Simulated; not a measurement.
# BNH2 (triplet): trial inputs and their diagnosis

2 inputs are run for BNH2 (triplet) as typed; the log has to tell whether the result can be used and what must change.

Method: the settings change from run to run; program: unnamed code, Gaussian basis.

## (1) What is computed

The geometry is a PBE0/def2-TZVP stationary point (not a proven minimum).

4 atoms, charge 0, spin multiplicity 3.

Atoms are counted from 1 here; the program's logs count them from 0.

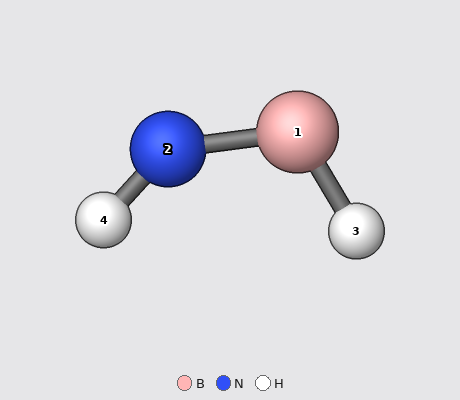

The structure; boron pink, nitrogen blue, hydrogen white; atoms are numbered from 1 in the order of the file.

Coordinates:

```xyz
4

B     0.0000   -0.1240    0.7739
N     0.0000   -0.0224   -0.5980
H     0.0000    0.9564    1.3306
H     0.0000    0.6853   -1.3215
```

## (2) Attempt 1

Input file in.yaml:

```yaml
crystal:
  periodic: [false, false, false]
  atoms:
    - {symbol: B, position_ang: [0.000000, -0.124007, 0.773899]}
    - {symbol: N, position_ang: [0.000000, -0.022422, -0.597982]}
    - {symbol: H, position_ang: [0.000000, 0.956413, 1.330586]}
    - {symbol: H, position_ang: [0.000000, 0.685254, -1.321528]}
basis:
  gaussian: {orbitals: def2-SVP}
magnetization: {spin_polarized: false, initial_magnetization: 2}
correlation: {method: ccsdtqp, electrons: outside_noble_gas}
output: {forces: true}
```

On the command line:

```console
dft run in.yaml --threads 1 --pin off --events-out ev --progress --plain --max-ram 2393MiB
```

The program printed:

```text
Error: YAML parse error: error: line 11 column 23: unknown variant `ccsdtqp`, expected one of mp2, rpa, ccsd, ccsd_t, bccd, bccd_t, ccsdt, ccsdt_q, ccsdt_q_b, ccsdtq, fci, sc_nevpt2, fic_nevpt4_sd, fic_mrcisd_q, fic_mrcisd_q_relaxed
  --> <input>:11:23
   |
 9 |   gaussian: {orbitals: def2-SVP}
10 | magnetization: {spin_polarized: false, initial_magnetization: 2}
11 | correlation: {method: ccsdtqp, electrons: outside_noble_gas}
   |                       ^ unknown variant `ccsdtqp`, expected one of mp2, rpa, ccsd, ccsd_t, bccd, bccd_t, ccsdt, ccsdt_q, ccsdt_q_b, ccsdtq, fci, sc_nevpt2, fic_nevpt4_sd, fic_mrcisd_q, fic_mrcisd_q_relaxed
12 | output: {forces: true}
   |
```

Wall time 0.03 s (1 thread of Arm Neoverse V2, shared host).

What is wrong: The run was refused. The method's name isn't one that the program knows. Fix: name one from the list in the message.

## (3) Attempt 2

Input file in.yaml:

```yaml
crystal:
  periodic: [false, false, false]
  atoms:
    - {symbol: B, position_ang: [0.000000, -0.124007, 0.773899]}
    - {symbol: N, position_ang: [0.000000, -0.022422, -0.597982]}
    - {symbol: H, position_ang: [0.000000, 0.956413, 1.330586]}
    - {symbol: H, position_ang: [0.000000, 0.685254, -1.321528]}
basis:
  gaussian: {orbitals: cc-pVDZ, fitting: {mean_field: def2-universal-jkfit}}
magnetization: {spin_polarized: false, initial_magnetization: 2}
correlation: {active_space: {ras: {orbitals: [6, 2, 30], electrons: 11, max_holes: 2, max_particles: 2}, fixed_orbitals: true}}
```

Same command.

The program printed:

```text
Functional definition: HF
  name "HF"
  cite "Fock, Z. Phys. 61, 126 (1930) doi:10.1007/BF01340294"
  parent pbe
  exchange = exact_x
  correlation = 0
188 factors; integrals over basis functions are off by at most 2.8e-1 eV
mean field evaluation 1: about -2180.0874 eV, gradient 1.8e1 eV
mean field evaluation 2: about -2181.5563 eV, gradient 1.1e1 eV
mean field evaluation 4: about -2182.0745 eV, gradient 7.5e-1 eV
mean field evaluation 8: about -2180.8687 eV, gradient 8.8e0 eV
mean field evaluation 16: about -2181.9951 eV, gradient 4.0e0 eV
mean field -2182.08066173 eV, -80.1899852513 hartree, gradient 6.8e-7 eV, S^2 2.000000; 6 other end points of the search recorded, 0 dependent functions left out
reference -2182.08066173 eV, -80.1899852513 hartree; 8, 6 occupied and 30, 32 virtual orbitals, 188 factors
Error: 11 electrons in 38 orbitals form no window around the highest filled level of the reference
```

Wall time 0.18 s (1 thread of Arm Neoverse V2, shared host).

What is wrong: The run stopped with an error. The electron count of the restricted space is wrong. Fix: count the correlated electrons again.

## (4) Summary

```csv
attempt,level,ended,cause,time
1,'ccsdtqp'/def2-SVP,refused,the method's name isn't one that the program knows,0.03 s
2,CISD/cc-pVDZ,stopped by an error,the electron count of the restricted space is wrong,0.18 s
```

1 refused, 1 stopped by an error.
